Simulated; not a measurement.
## Electronic structure of HfN in real space

Input file:

```
crystal:
  lattice:
    - [0.0, 2.259, 2.21382]
    - [2.259, 0.0, 2.21382]
    - [2.259, 2.259, 0.0]
  atoms:
    - { symbol: Hf, position: [0.0, 0.0, 0.0] }
    - { symbol: "N", position: [0.5, 0.5, 0.5] }
kpoints:
  mp_grid: { grid: [18, 18, 18] }
scf:
  occupations: { method: fermi_dirac, width: 0.05 }
hamiltonian:
  xc: pbe
  pseudopotentials: { kind: paw, frozen_core: stored }
output:
  forces: true
  stress: true
  populations: true
  efg: { quadrupole_moments_barn: { Hf: 3.365, "N": 0.02044 } }
  write_density: true
  write_potential: true
  elf: true
  volumetric_format: npy
relax:
  f_tol: 0.02
  max_steps: 60
```

Run with:

```sh
dft run input.yaml --threads 1 --pin off --max-ram 3072MiB --backend cpu --events-out ev --progress --plain --runs-dir out
```

Below, planes, directions and counts refer to the conventional cell (a = 3.19 Å, b = 3.19 Å, c = 4.43 Å, α = 90.00°, β = 90.00°, γ = 90.00°).

The fields are those of the relaxed geometry.

Space group I4/mmm; computed pressure about 12 GPa in this cell; computed without spin polarisation.

The calculation used DFT, PBE, plane-wave PAW, default files, scalar-relativistic, frozen cores.

The density is the valence pseudo-density of a PAW calculation; it isn't the true density close to the nuclei.

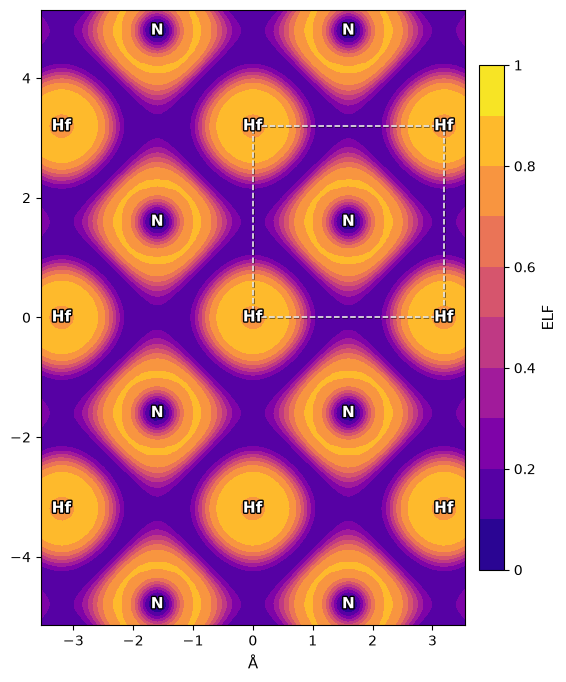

Figure 1. Electron localisation function on the (001) plane of the conventional cell.

Interpret the plot.

Answer. Atoms in the plane: Hf and N. Hf–N (2.26 Å): the ELF peaks at about 0.80 in the valence shell of N, 0.6 Å from its nucleus, and drops to about 0.15 between the two atoms; no shared electron pair shows on this line. The features right at Hf lie inside the PAW spheres, where the map follows smoothed inner orbitals and isn't to be read closely.

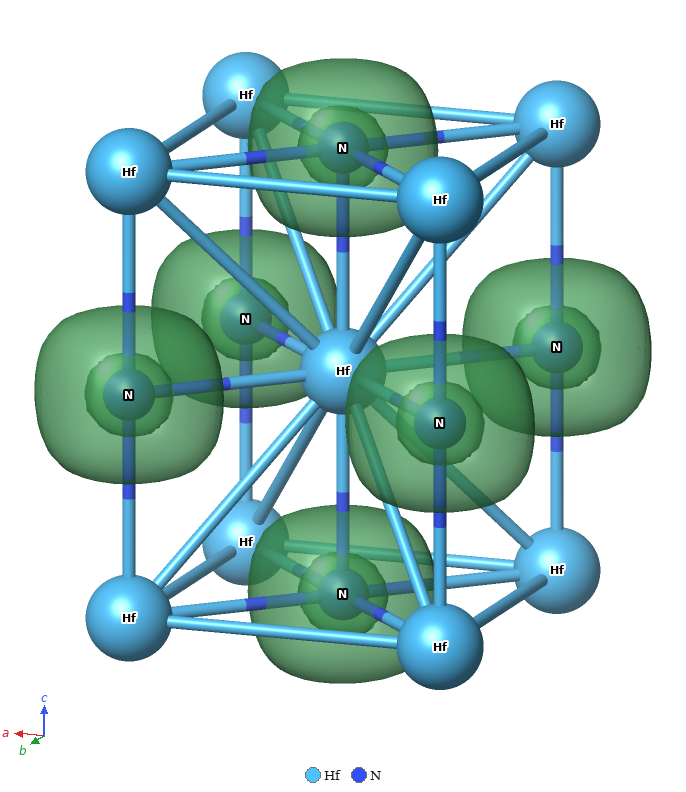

Figure 2. Isosurface of the electron localisation function at 0.65 (green), seen at an oblique angle. Core shells and regions of very low density are left out. Sticks mark near contacts.

Describe the localisation domains.

Answer. The surface consists of two regions wrapped around N (the valence shell of each), counted in one cell of 4 atoms. Any copies at cell faces, edges or corners count once.


Hf–N (2.21 Å): the ELF peaks at about 0.80 in the valence shell of N, 0.6 Å from its nucleus, and drops to about 0.15 between the two atoms: no localised pair shows between them. Hf–Hf (3.16 Å): the ELF is about 0.15 at the midpoint (no localised pair shows between them).

Does the calculation make it a metal, or give it a gap?

Answer. It is metallic or semimetallic at this level of theory: no gap opens.

Time and hardware: the run behind this (2 atoms in its input) took 58 s of wall time on one thread of Intel Xeon at 2.5 GHz (Skylake/Cascade Lake), with a peak memory of 0.54 GiB. The host was shared, and the program was a development build.
